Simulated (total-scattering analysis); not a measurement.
# Heat capacity and thermal expansion of the zinc-blende solid solution Cd(Se₀.₄₅,S₀.₃₉,Te₀.₁₆)

512 atoms of the zinc-blende solid solution Cd(Se₀.₄₅,S₀.₃₉,Te₀.₁₆) were heated step by step at zero pressure. The method: classical molecular dynamics, Stillinger-Weber II-VI potential (Zhou et al., Phys. Rev. B 88, 085309 (2013)). Each point is an average over 5.2 ps; the energy holds the mean potential energy and 3/2 kT of motion.

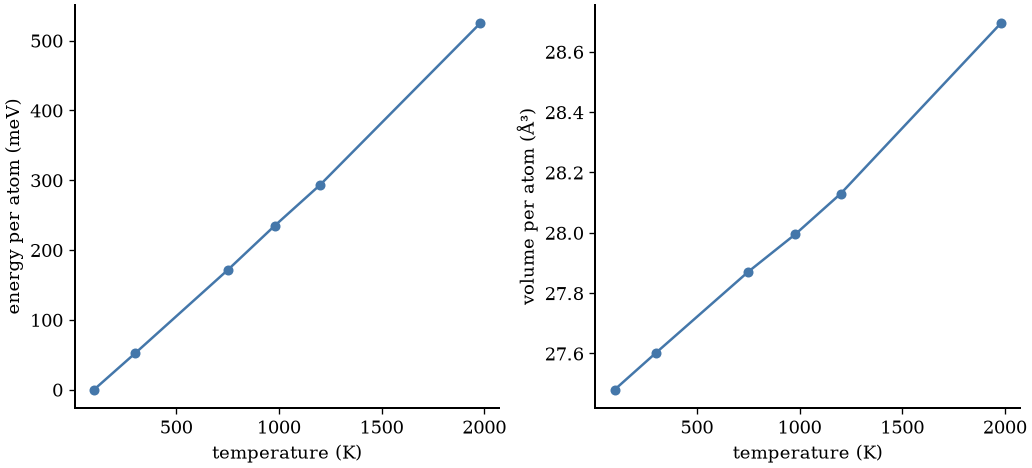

In the crystal the energy rises in a nearly straight line. Up to 750 K its slope is 3.06 k per atom (k is Boltzmann's constant). Classical mechanics gives 3 k for atoms on harmonic springs, half in motion and half in the springs: the rule of Dulong and Petit. Quantum effects, which this run leaves out, would lower it at low temperature. The volume per atom grows with it. A straight line up to 750 K means a linear expansion coefficient of 7.2 × 10⁻⁶ per K (a third of the relative slope of the volume). That is this potential's value, not a measured one. None of the runs shown melted in its few picoseconds. A small perfect crystal without a surface can be heated well beyond its melting point before it melts.

```
T (K)    state  energy from the first point (meV/atom)  volume (Å³/atom)
  100  crystal                                     0.0            27.480
  300  crystal                                    52.1            27.601
  750  crystal                                   171.1            27.871
  980  crystal                                   234.8            27.996
 1200  crystal                                   293.1            28.129
 1980  crystal                                   524.7            28.694
```

Values given without a source come from calculations.

Cost of the run (LAMMPS, dynamics of 29500 steps in all, Cd256Te40Se115S101, 512 atoms): 13 s of wall time on 1 thread of Arm Neoverse V2, shared host.
